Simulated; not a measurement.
# The vacancy V_O in SrO (Fm-3m) at charge 0, part 2 of 2

One charge state (0) of a vacancy in SrO (Fm-3m), run in a cell of 54 host atoms with 1 O taken out.

Plane-wave PAW DFT, r2SCAN; relaxation and single points of a defect supercell.

So far: Starting point; Geometry, r2SCAN.

## Step 3: Single point

Level of this step: plane-wave PAW DFT, r2SCAN; single point of a neutral defect supercell on the structure relaxed with r2SCAN; PAW set soft_1.

Defect states can disperse in a cell of this size, so the energy is taken again at a 2×2×2 shifted mesh, on the relaxed structure. This run also reports how far each state near the gap is spread.

The sampling is now a 2×2×2 shifted mesh.

The input, q0.point/input.yaml:

```yaml
crystal:
  checkpoint: "../q0.relax.run"
  host: checkpoint
basis:
  ecutwfc: 500
  xc_grid: 2
hamiltonian:
  xc: r2scan
  pseudopotentials: { kind: paw, paw: { folder: soft_1 } }
kpoints:
  mp_grid: { grid: [2, 2, 2], shift: [0.5, 0.5, 0.5] }
scf:
  occupations: { method: fermi_dirac, width: 0.01 }
  max_iter: 60
output:
  forces: true
  eigenvalues: true
  charged_corrections:
    epsilon: 3.86
    static_epsilon: 21.43
    defect_position: [0.666667, 0.666667, 0.333333]
  eigenstates: { localisation: true }
  populations: true
  band_densities: [{ bands: [v1, v1] }, { bands: [c1, c1] }]
  write_density: true
  write_potential: true
  volumetric_format: npy
  elf: true
checkpoint:
  read: "../q0.relax.run"
  write: "../q0.point.run"
  compress: false
  write_wavefunctions: false
  write_every: 100000
```

On the command line:

```bash
$ dft run input.yaml --threads 4 --pin off --max-ram 15073MiB --backend cpu --events-out ev --progress --plain --runs-dir out
```

Numbers of over 12 decimals in the logs are rounded to 6 here.

Log:

```text
[...]
crystal.checkpoint: the structure is that of <dir>, a `relax` run, at its step 5: its result, under r2scan at a charge of 0 e; 53 atoms read, 0 with a starting moment; crystal.structure_sha256 for this input is
[...]
Crystal: 53 atoms, lattice volume = 846.519 Å³
Basis set: ecut = 500 eV, 21595 PW (Γ), exchange–correlation on 160×160×160 points (8 copies of the dense FFT grid, shifted against one another)
Bands: 266, of which v1, the nominal top of the filled ones, is band 213 counted from 1 (212 counted from 0)
Symmetry: 1 space group operations
[...]
k-points: 4 of 8 (time reversal used)
[...]
Stability of the state it starts from, as read at its close in the unpolarized treatment: not read negative (Ritz values of 1 − χ₀K, real part plus size of imaginary part, from 0.99 to 1.7, by its mixing steps under no symmetry)
[...]
SCF iter   7: F=-110855.230793 eV  HF=-110855.230793 eV  |F-HF|=2.68e-9  |Δ(HF+E_count)|=   5.58e-8  Δρ=1.45e-6  dr2=1.86e-8  dr2_τ=1.30e-9  ethr=2.35e-11  ⟨swp⟩=23.2  Hψ=11343  notcnv=0
SCF 1 converged in 7 iterations: F = -110855.230793 eV  dr2 = 1.86e-8
[...]
SCF converged after 7 iterations
Free energy (F): -110855.230793 eV
[...]
Internal energy: -110855.230793 eV  (E = F + TS)
E sigma→0 (E₀):  -110855.230793 eV
Fermi energy:    12.245776 eV
[...]
--- Forces (eV/Å), atoms counted from 1 ---
  atom   1  Sr     0.00841465     0.01020266    -0.00292056
  atom   2  O      0.01415312     0.01537426     0.05043532
  [... 7 atoms left out ...]
  atom  10  O     -0.01266071     0.01775345     0.00077762
  [... 16 atoms left out ...]
  atom  27  Sr     0.01810195     0.02274971     0.05312006
  [... 3 atoms left out ...]
  atom  31  Sr     0.02148378     0.05121928     0.02270617
  [... 1 atom left out ...]
  atom  33  Sr    -0.05544148    -0.02228800    -0.01871046
  [... 2 atoms left out ...]
  atom  36  O      0.01378676    -0.00295556    -0.01248538
  [... 6 atoms left out ...]
  atom  43  Sr     0.05171946     0.02127609     0.01998217
  [... 1 atom left out ...]
  atom  45  Sr    -0.02383906    -0.05639118    -0.02183900
  [... 2 atoms left out ...]
  atom  48  O     -0.00079939     0.01346112    -0.01271965
  atom  49  Sr    -0.02172891    -0.02366904    -0.05336914
  [... 3 atoms left out ...]
  atom  53  O      0.01677609     0.01546692    -0.00398596
  max |Σ_I F_I| component: 9.95e-4 eV/Å
--- Band table (eV) ---
[...]
[... further k-points left out ...]
--- Löwdin populations: 53 sites ---
  site symbol       q [e]
     0     Sr      8.3213
     1      O      7.3889
  [... 7 atoms left out ...]
     9      O      7.3946
  [... 16 atoms left out ...]
    26     Sr      8.4688
  [... 3 atoms left out ...]
    30     Sr      8.4686
  [... 1 atom left out ...]
    32     Sr      8.4688
  [... 2 atoms left out ...]
    35      O      7.3947
  [... 6 atoms left out ...]
    42     Sr      8.4686
  [... 1 atom left out ...]
    44     Sr      8.4686
  [... 2 atoms left out ...]
    47      O      7.3946
    48     Sr      8.4686
  [... 3 atoms left out ...]
    52      O      7.3949
  spilling = 0.019305 (of n_electrons = 426.000000)
--- Band densities, each state counted as filled ---
  window                                       electrons  max residual (eV)  cut levels
  bands: [v1, v1]                               2.000000             2.0e-9           0
  bands: [c1, c1]                               2.000000             4.2e-4           1
```

The job ended after 97 s (4 threads of Arm Neoverse V2, shared host; peak memory 5.1 GiB; 6.2 min of CPU time).

The column dr2 measures how far the density is from self-consistency, as an energy; F and HF (Harris–Foulkes) agree once it is small.

Under r2SCAN at a 2×2×2 shifted mesh the largest force component on this structure is 0.06 eV/Å.

From eigenstates.tsv, first k-point; energies on the run's zero. The participation number counts the atoms that a state is spread over, of 53; bands count from 0.

| spin | band | energy (eV) | occupation | participation | largest share on | share |
| --- | --- | --- | --- | --- | --- | --- |
| both | 207 | 8.305 | 2.00 | 25.2 | O44 | 0.07 |
| both | 208 | 8.305 | 2.00 | 25.2 | O32 | 0.07 |
| both | 209 | 8.316 | 2.00 | 25.7 | O38 | 0.05 |
| both | 210 | 8.348 | 2.00 | 22.5 | O26 | 0.06 |
| both | 211 | 8.348 | 2.00 | 22.5 | O26 | 0.06 |
| both | 212 | 11.975 | 2.00 | 8.5 | Sr27 | 0.14 |
| both | 213 | 12.721 | 0.00 | 48.9 | Sr7 | 0.03 |
| both | 214 | 12.721 | 0.00 | 48.9 | Sr9 | 0.03 |
| both | 215 | 12.732 | 0.00 | 48.4 | Sr5 | 0.03 |
| both | 216 | 13.247 | 0.00 | 48.2 | Sr5 | 0.03 |
| both | 217 | 13.247 | 0.00 | 48.2 | Sr5 | 0.03 |

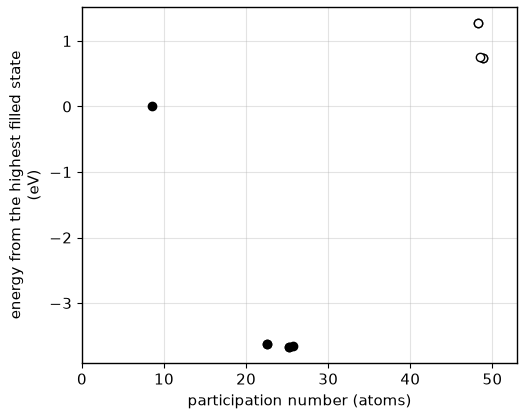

States next to the filling edge at the first k-point: energy against spread. Filled marks are occupied, open marks empty.

Under r2SCAN at the first k-point of a 2×2×2 shifted mesh, the highest filled state is spread over 9 of 53 atoms, and the lowest empty one, 0.75 eV above it, is spread over 49 of 53 atoms.

Valence electrons by atom (Löwdin), nearest atoms first, with the excess over far atoms of the same element, which can also hold differences between inequivalent host sites (the log counts sites from 0):

| atom | distance from the centre (Å) | electrons | excess |
| --- | --- | --- | --- |
| Sr45 | 2.54 | 8.469 | 0.147 |
| Sr27 | 2.54 | 8.469 | 0.147 |
| Sr33 | 2.54 | 8.469 | 0.147 |
| Sr43 | 2.54 | 8.469 | 0.147 |
| Sr49 | 2.55 | 8.469 | 0.147 |
| Sr31 | 2.55 | 8.469 | 0.147 |
| O48 | 3.53 | 7.395 | 0.007 |
| O10 | 3.54 | 7.395 | 0.007 |

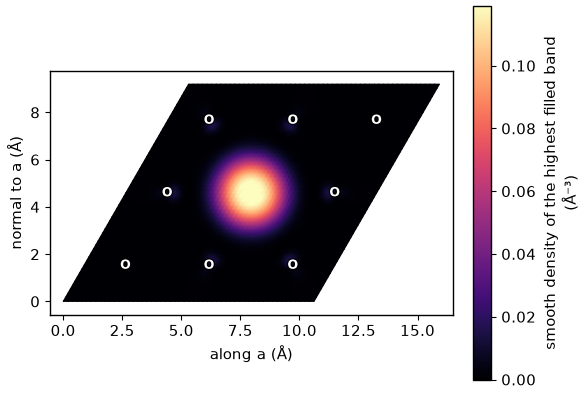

Smooth density of the highest filled band in the ac plane at fractional y = 0.667, through the centre, with atoms of O within 0.45 Å of it.

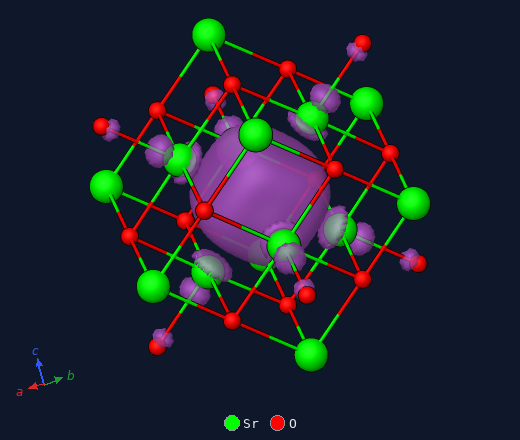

Surface of smooth density of the highest filled band = 0.02 Å⁻³, which holds about 70 % of the integral of its size. Atoms within 5.5 Å of the centre are drawn.

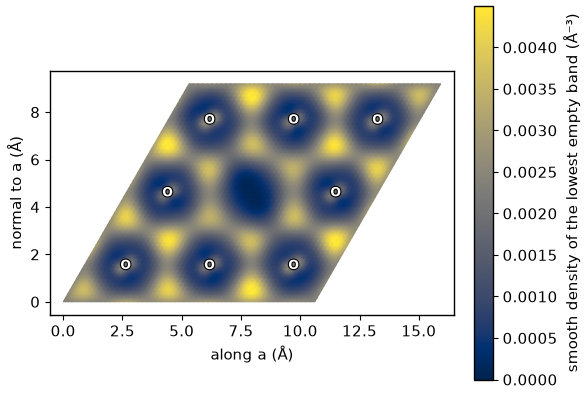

Smooth density of the lowest empty band in the ac plane at fractional y = 0.667, through the centre, with atoms of O within 0.45 Å of it.

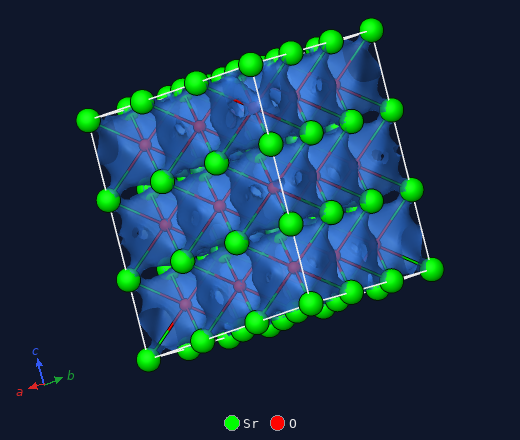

Surface of smooth density of the lowest empty band = 0.0025 Å⁻³, which holds about 70 % of the integral of its size. Bonds to atoms that aren't drawn are left out.

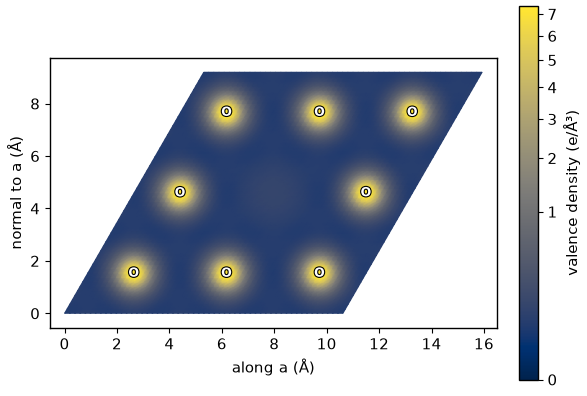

Valence density in the ac plane at fractional y = 0.667, through the centre, with atoms of O within 0.45 Å of it. It is the smooth field of the valence electrons, not physical close to the nuclei. The colour scale is stretched toward low values.

From the caveats of place-levels on the r2SCAN run of this state at a 2×2×2 shifted mesh, each cut to its opening words:

- charge 0: its alignment with the host at atomic sites is doubtful: the cell is too small to show whether the defect's potential has decayed: take a larger one

## Step 4: Results

* charge: 0
* total moment: none, the run has no spin polarisation
* energy gained in the first finished relaxation of this state as set up: 0.64 eV, from the randomly displaced start
* largest displacement from the ideal sites: 0.04 Å
* atoms nearest to the centre: Sr 2.54, Sr 2.54, Sr 2.54, Sr 2.54, Sr 2.55, Sr 2.55 Å
* highest filled state at the first k-point: spread over 9 of 53 atoms
* lowest empty state at the first k-point: 0.75 eV above it, spread over 49 of 53 atoms

**Reading.** At charge 0 the cell relaxes by 0.64 eV from its start (a figure that depends in part on that start) in its first finished relaxation; after the last one (r2SCAN) atoms stand up to 0.04 Å from the ideal sites; at the first k-point the highest filled state is spread over 9 of 53 atoms and the lowest empty one lies 0.75 eV above it. place-levels (r2SCAN) holds charge 0 at 0 μB (lowest) and 2 μB (0.41 eV over the lowest), and puts (+1/0) at 3.52 eV and (0/−1) at 3.78 eV (with band filling) above the valence top, with a gap of 3.74 eV. The energy fell by 0.639 eV from the randomly displaced start; against the sites as typed, Sr45 ends farthest off, by 0.04 Å, once the mean shift is taken out. Keep in mind: r2SCAN makes the gap too small and tends to spread out bound carriers.

[Logs are printed without paths, hosts, clocks, repeated set-up lines and the standing remarks that a program may print on its own settings, such as how far it seeks lower states.]

[Hosts, paths, dates, database ids (printed as entryN), source tags and the programs' standing remarks are cut or masked in the printed files.]

[A defect's name tells the site on which it was built; relaxed atoms can leave that site.]

[For some hosts the program warned that the k-mesh of the response run may be too coarse for force constants and the static dielectric constant; such warnings are not shown here.]
